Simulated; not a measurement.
# The band structure of Se

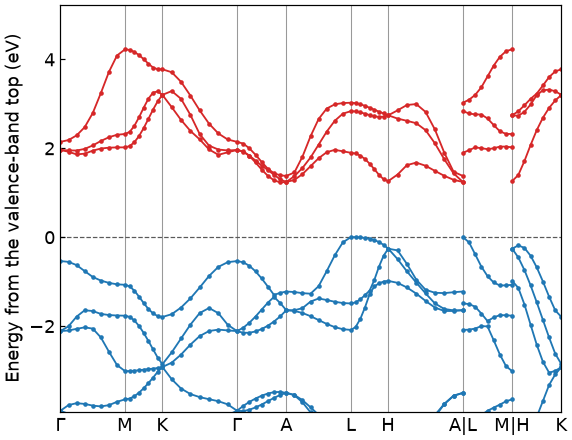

Selenium (Se) in the trigonal space group P3₂21; a = 4.355 Å and c = 4.949 Å. The bands below were taken from an r²SCAN calculation by the program (a plane-wave cutoff of 500 eV and 9 × 9 × 6 k-points). Dots are the computed points. Zero is the top of the valence band.

On the lines shown, the highest filled state is at L, the lowest empty one between A and Γ (about 13 % of the way from A). The gap between them is 1.23 eV and indirect; the smallest vertical gap is 1.48 eV, between H and L (about 12 % of the way from H). The run leaves out spin–orbit coupling, which splits some of these bands by up to a few tenths of an eV.

Run times and hardware (r2SCAN, Se, 3 atoms, k-mesh 9×9×6, cutoff 500 eV), all on 2 threads of AMD EPYC 9R45 (Zen 5), shared host:

| run | dense mesh | wall time |
| --- | --- | --- |
| SCF | – | 4.1 s |
| SCF, dense-mesh levels and bands, from a saved state | 18×18×10 | 16 s |
